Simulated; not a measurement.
# Preparing Th3N4 (R-3m) as a host crystal, part 2 of 3

Aim: the runs on the perfect crystal Th3N4 (R-3m) that a defect calculation needs first.

Plane-wave PAW DFT, r2SCAN; relaxation of the host's cell and atoms (the session's first sound run).

So far. Step 2 (Host cell relaxation): Little changed from the start: no atom moved by 0.005 Å and no cell edge by 0.1 %.

## 5. Defect free supercell relaxed from its symmetric sites

This cell, the one that will hold the defects, is built from the relaxed host. Its coarser k-points can move the atoms a little, so it is relaxed from the symmetric sites, as the reference for the test of stability.

This step: plane-wave PAW DFT, r2SCAN; relaxation of the defect-free supercell from its symmetric sites.

Input file pristine.symmetric/input.yaml:

```yaml
crystal:
  lattice:
    - [-3.8734749844, 6.7090554749, -1.22e-08]
    - [-11.6204249533, 0.0, 0.0]
    - [-1.9367374922, 1.1181759291, 9.1548027454]
  atoms:
    - { symbol: Th, position: [0.0, 0.0, 0.0] }
    - { symbol: Th, position: [0.3890689738, 0.2593793159, 0.6655861573] }
    - { symbol: Th, position: [0.1109310262, 0.0739540175, 0.3344138427] }
    - { symbol: "N", position: [0.4337561936, 0.2891707958, 0.397462838] }
    - { symbol: "N", position: [0.0662438064, 0.0441625376, 0.602537162] }
    - { symbol: "N", position: [0.3115080872, 0.2076720581, 0.1309514772] }
    - { symbol: "N", position: [0.1884919128, 0.1256612752, 0.8690485228] }
    - { symbol: Th, position: [0.0, 0.3333333333, 0.0] }
    - { symbol: Th, position: [0.3890689738, 0.5927126492, 0.6655861573] }
    - { symbol: Th, position: [0.1109310262, 0.4072873508, 0.3344138427] }
    - { symbol: "N", position: [0.4337561936, 0.6225041291, 0.397462838] }
    - { symbol: "N", position: [0.0662438064, 0.3774958709, 0.602537162] }
    - { symbol: "N", position: [0.3115080872, 0.5410053914, 0.1309514772] }
    - { symbol: "N", position: [0.1884919128, 0.4589946086, 0.8690485228] }
    - { symbol: Th, position: [0.0, 0.6666666667, 0.0] }
    - { symbol: Th, position: [0.3890689738, 0.9260459825, 0.6655861573] }
    - { symbol: Th, position: [0.1109310262, 0.7406206841, 0.3344138427] }
    - { symbol: "N", position: [0.4337561936, 0.9558374624, 0.397462838] }
    - { symbol: "N", position: [0.0662438064, 0.7108292042, 0.602537162] }
    - { symbol: "N", position: [0.3115080872, 0.8743387248, 0.1309514772] }
    - { symbol: "N", position: [0.1884919128, 0.7923279419, 0.8690485228] }
    - { symbol: Th, position: [0.5, 0.0, 0.0] }
    - { symbol: Th, position: [0.8890689738, 0.2593793159, 0.6655861573] }
    - { symbol: Th, position: [0.6109310262, 0.0739540175, 0.3344138427] }
    - { symbol: "N", position: [0.9337561936, 0.2891707958, 0.397462838] }
    - { symbol: "N", position: [0.5662438064, 0.0441625376, 0.602537162] }
    - { symbol: "N", position: [0.8115080872, 0.2076720581, 0.1309514772] }
    - { symbol: "N", position: [0.6884919128, 0.1256612752, 0.8690485228] }
    - { symbol: Th, position: [0.5, 0.3333333333, 0.0] }
    - { symbol: Th, position: [0.8890689738, 0.5927126492, 0.6655861573] }
    - { symbol: Th, position: [0.6109310262, 0.4072873508, 0.3344138427] }
    - { symbol: "N", position: [0.9337561936, 0.6225041291, 0.397462838] }
    - { symbol: "N", position: [0.5662438064, 0.3774958709, 0.602537162] }
    - { symbol: "N", position: [0.8115080872, 0.5410053914, 0.1309514772] }
    - { symbol: "N", position: [0.6884919128, 0.4589946086, 0.8690485228] }
    - { symbol: Th, position: [0.5, 0.6666666667, 0.0] }
    - { symbol: Th, position: [0.8890689738, 0.9260459825, 0.6655861573] }
    - { symbol: Th, position: [0.6109310262, 0.7406206841, 0.3344138427] }
    - { symbol: "N", position: [0.9337561936, 0.9558374624, 0.397462838] }
    - { symbol: "N", position: [0.5662438064, 0.7108292042, 0.602537162] }
    - { symbol: "N", position: [0.8115080872, 0.8743387248, 0.1309514772] }
    - { symbol: "N", position: [0.6884919128, 0.7923279419, 0.8690485228] }
basis:
  ecutwfc: 500
  xc_grid: 2
hamiltonian:
  xc: r2scan
kpoints:
  mp_grid: { grid: [1, 1, 1], shift: [0.25, 0.25, 0.25] }
scf:
  occupations: { method: fermi_dirac, width: 0.01 }
  max_iter: 80
output:
  forces: true
relax:
  f_tol: 0.01
  max_steps: 60
  escape_saddle: false
checkpoint:
  write: "../pristine.symmetric.run"
  compress: false
  write_wavefunctions: false
  write_every: 100000
```

Command:

```console
$ dft run input.yaml --threads 4 --pin off --max-ram 7536MiB --backend cpu --events-out ev --progress --plain --runs-dir out
```

Numbers of over 12 decimals in the logs are rounded to 6 here.

The program printed:

```text
[...]
Crystal: 42 atoms, lattice volume = 713.727 Å³
Basis set: ecut = 500 eV, 18153 PW (Γ), exchange–correlation on 120×180×144 points (8 copies of the dense FFT grid, shifted against one another)
Bands: 210, of which v1, the nominal top of the filled ones, is band 168 counted from 1 (167 counted from 0)
Symmetry: 12 space group operations
[...]
k-points: 1
[...]
SCF iter   1: F=—  HF=-247713.811077 eV  |F-HF|=—  |Δ(HF+E_count)|=         —  Δρ=1.39e-2  dr2=2.24e0  dr2_τ=2.46e0  ethr=1.77e-3  ⟨swp⟩=5.0  Hψ=874  notcnv=0  defer=22
[...]
SCF iter   8: F=-247714.883749 eV  HF=-247714.883749 eV  |F-HF|=3.58e-9  |Δ(HF+E_count)|=   2.99e-7  Δρ=3.95e-6  dr2=1.08e-7  dr2_τ=3.38e-9  ethr=7.44e-10  ⟨swp⟩=4.0  Hψ=570  notcnv=0
SCF 1 converged in 8 iterations: F = -247714.883749 eV  dr2 = 1.08e-7
[...]
relax step   1: F+E_penalty+E_count = -247714.88374853 eV  Δ(F+E_penalty+E_count) = +0.000e0 eV  max|allowed force component| = 4.985e-2 eV/Å  Δτ_max = 0.0000 Å  (8 SCF iters, dr2 threshold 2.50e-6 eV, accepted)
[...]
relax step   2: F+E_penalty+E_count = -247714.86007263 eV  Δ(F+E_penalty+E_count) = +2.368e-2 eV  max|allowed force component| = 1.247e-1 eV/Å  Δτ_max = 0.0249 Å  (7 SCF iters, dr2 threshold 1.55e-7 eV, rejected (line search))
relax step   3: F+E_penalty+E_count = -247714.88551821 eV  Δ(F+E_penalty+E_count) = -1.770e-3 eV  max|allowed force component| = 1.419e-2 eV/Å  Δτ_max = 0.0047 Å  (8 SCF iters, accepted)
SCF iter   1: F=—  HF=-247714.886016 eV  |F-HF|=—  |Δ(HF+E_count)|=         —  Δρ=1.06e-4  dr2=8.21e-5  dr2_τ=3.81e-4  ethr=7.87e-8  ⟨swp⟩=3.0  Hψ=402  notcnv=0  defer=19
[...]
SCF iter   5: F=-247714.885665 eV  HF=-247714.885665 eV  |F-HF|=6.09e-8  |Δ(HF+E_count)|=   1.06e-7  Δρ=3.38e-6  dr2=8.95e-8  dr2_τ=1.29e-8  ethr=2.98e-11  ⟨swp⟩=4.0  Hψ=618  notcnv=0
SCF 4 converged in 5 iterations: F = -247714.885665 eV  dr2 = 8.95e-8
relax step   4: F+E_penalty+E_count = -247714.88566463 eV  Δ(F+E_penalty+E_count) = -1.464e-4 eV  max|allowed force component| = 3.709e-3 eV/Å  Δτ_max = 0.0011 Å  (5 SCF iters, accepted)
[...]
SCF iter   2: F=-247714.885665 eV  HF=-247714.885665 eV  |F-HF|=1.43e-9  |Δ(HF+E_count)|=   1.24e-8  Δρ=1.01e-6  dr2=7.04e-9  dr2_τ=4.09e-9  ethr=2.66e-11  ⟨swp⟩=4.0  Hψ=604  notcnv=0
SCF 5 converged in 2 iterations: F = -247714.885665 eV  dr2 = 7.04e-9
SCF converged after 2 iterations
Free energy (F): -247714.885665 eV
[...]
Internal energy: -247714.885665 eV  (E = F + TS)
E sigma→0 (E₀):  -247714.885665 eV
Fermi energy:    14.654631 eV
[...]
--- Forces (eV/Å), atoms counted from 1 ---
  atom   1  Th     0.00000000     0.00000000     0.00000000
  atom   2  Th    -0.00033864    -0.00370608     0.00167883
  atom   3  Th     0.00033864     0.00370608    -0.00167883
  atom   4  N     -0.00025704    -0.00160936    -0.00019964
  atom   5  N      0.00025704     0.00160936     0.00019964
  atom   6  N      0.00012379    -0.00071590    -0.00021324
  atom   7  N     -0.00012379     0.00071590     0.00021324
  atom   8  Th     0.00000000     0.00000000     0.00000000
  atom   9  Th    -0.00033864    -0.00370608     0.00167883
  atom  10  Th     0.00033864     0.00370608    -0.00167883
  atom  11  N     -0.00025704    -0.00160936    -0.00019964
  atom  12  N      0.00025704     0.00160936     0.00019964
  atom  13  N      0.00012379    -0.00071590    -0.00021324
  atom  14  N     -0.00012379     0.00071590     0.00021324
  atom  15  Th     0.00000000    -0.00000000     0.00000000
  atom  16  Th    -0.00033864    -0.00370608     0.00167883
  atom  17  Th     0.00033864     0.00370608    -0.00167883
  atom  18  N     -0.00025704    -0.00160936    -0.00019964
  atom  19  N      0.00025704     0.00160936     0.00019964
  atom  20  N      0.00012379    -0.00071590    -0.00021324
  atom  21  N     -0.00012379     0.00071590     0.00021324
  atom  22  Th     0.00000000     0.00000000    -0.00000000
  atom  23  Th    -0.00033864    -0.00370608     0.00167883
  atom  24  Th     0.00033864     0.00370608    -0.00167883
  atom  25  N     -0.00025704    -0.00160936    -0.00019964
  atom  26  N      0.00025704     0.00160936     0.00019964
  atom  27  N      0.00012379    -0.00071590    -0.00021324
  atom  28  N     -0.00012379     0.00071590     0.00021324
  atom  29  Th     0.00000000     0.00000000    -0.00000000
  atom  30  Th    -0.00033864    -0.00370608     0.00167883
  atom  31  Th     0.00033864     0.00370608    -0.00167883
  atom  32  N     -0.00025704    -0.00160936    -0.00019964
  atom  33  N      0.00025704     0.00160936     0.00019964
  atom  34  N      0.00012379    -0.00071590    -0.00021324
  atom  35  N     -0.00012379     0.00071590     0.00021324
  atom  36  Th    -0.00000000     0.00000000    -0.00000000
  atom  37  Th    -0.00033864    -0.00370608     0.00167883
  atom  38  Th     0.00033864     0.00370608    -0.00167883
  atom  39  N     -0.00025704    -0.00160936    -0.00019964
  atom  40  N      0.00025704     0.00160936     0.00019964
  atom  41  N      0.00012379    -0.00071590    -0.00021324
  atom  42  N     -0.00012379     0.00071590     0.00021324
  max |Σ_I F_I| component: 1.84e-18 eV/Å
--- Relaxed structure (4 steps of the walk, 3 accepted, 0 SCFs on fresh bases) ---
  F+E_penalty+E_count = -247714.88566463 eV   max|allowed force component| = 3.709e-3 eV/Å
  atoms:
    - { symbol: Th, position: [0, 0, 0] }
    - { symbol: Th, position: [0.389354, 0.259187, 0.665589] }
    - { symbol: Th, position: [0.110646, 0.074146, 0.334411] }
    - { symbol: N, position: [0.432990, 0.289472, 0.397514] }
    - { symbol: N, position: [0.067010, 0.043861, 0.602486] }
    - { symbol: N, position: [0.310882, 0.208024, 0.130907] }
    - { symbol: N, position: [0.189118, 0.125309, 0.869093] }
    - { symbol: Th, position: [0, 0.333333, 0] }
    - { symbol: Th, position: [0.389354, 0.592520, 0.665589] }
    - { symbol: Th, position: [0.110646, 0.407480, 0.334411] }
    - { symbol: N, position: [0.432990, 0.622806, 0.397514] }
    - { symbol: N, position: [0.067010, 0.377194, 0.602486] }
    - { symbol: N, position: [0.310882, 0.541357, 0.130907] }
    - { symbol: N, position: [0.189118, 0.458643, 0.869093] }
    - { symbol: Th, position: [0, 0.666667, 0] }
    - { symbol: Th, position: [0.389354, 0.925854, 0.665589] }
    - { symbol: Th, position: [0.110646, 0.740813, 0.334411] }
    - { symbol: N, position: [0.432990, 0.956139, 0.397514] }
    - { symbol: N, position: [0.067010, 0.710528, 0.602486] }
    - { symbol: N, position: [0.310882, 0.874691, 0.130907] }
    - { symbol: N, position: [0.189118, 0.791976, 0.869093] }
    - { symbol: Th, position: [0.500000, -9.248901087817991e-18, 0] }
    - { symbol: Th, position: [0.889354, 0.259187, 0.665589] }
    - { symbol: Th, position: [0.610646, 0.074146, 0.334411] }
    - { symbol: N, position: [0.932990, 0.289472, 0.397514] }
    - { symbol: N, position: [0.567010, 0.043861, 0.602486] }
    - { symbol: N, position: [0.810882, 0.208024, 0.130907] }
    - { symbol: N, position: [0.689118, 0.125309, 0.869093] }
    - { symbol: Th, position: [0.500000, 0.333333, 0] }
    - { symbol: Th, position: [0.889354, 0.592520, 0.665589] }
    - { symbol: Th, position: [0.610646, 0.407480, 0.334411] }
    - { symbol: N, position: [0.932990, 0.622806, 0.397514] }
    - { symbol: N, position: [0.567010, 0.377194, 0.602486] }
    - { symbol: N, position: [0.810882, 0.541357, 0.130907] }
    - { symbol: N, position: [0.689118, 0.458643, 0.869093] }
    - { symbol: Th, position: [0.500000, 0.666667, 0] }
    - { symbol: Th, position: [0.889354, 0.925854, 0.665589] }
    - { symbol: Th, position: [0.610646, 0.740813, 0.334411] }
    - { symbol: N, position: [0.932990, 0.956139, 0.397514] }
    - { symbol: N, position: [0.567010, 0.710528, 0.602486] }
    - { symbol: N, position: [0.810882, 0.874691, 0.130907] }
    - { symbol: N, position: [0.689118, 0.791976, 0.869093] }
```

Run time: 22 s. Hardware: 4 threads of Arm Neoverse V2, shared host; peak memory 1.7 GiB; 84 s of CPU time.

Step by step:

```tsv
step	energy less that of the first step (eV)	largest force component (eV/Å)
1	0.0000	0.0498
2	0.0237	0.1247
3	-0.0018	0.0142
4	-0.0019	0.0037
```

Relaxation step 2 was tried and not accepted.

The run keeps the 12 symmetry operations that it works with, so distortions that break them were not tested.

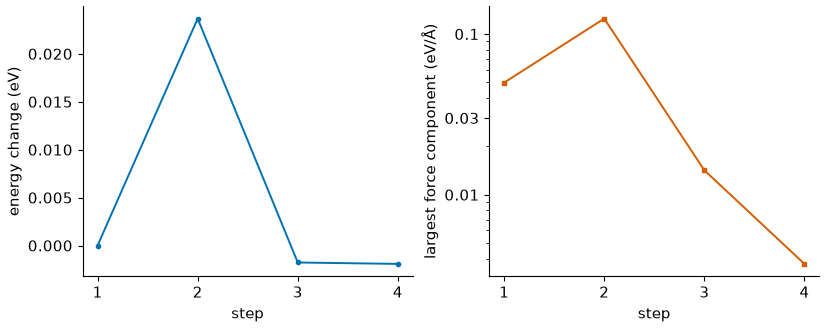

Energy and largest force along the relaxation.

From the first step to the last the energy fell by 0.002 eV, and the largest move was 0.005 Å (N25 and 11 other atoms alike).

(Continued in part 3 of 3.)

[Logs are printed without paths, hosts, clocks, repeated set-up lines and the standing remarks that a program may print on its own settings, such as how far it seeks lower states.]

[Hosts, paths, dates, database ids (printed as entryN), source tags and the programs' standing remarks are cut or masked in the printed files.]

[Runs of the host that timed out are not shown.]

[For some hosts the program warned that the k-mesh of the response run may be too coarse for force constants and the static dielectric constant; such warnings are not always shown.]
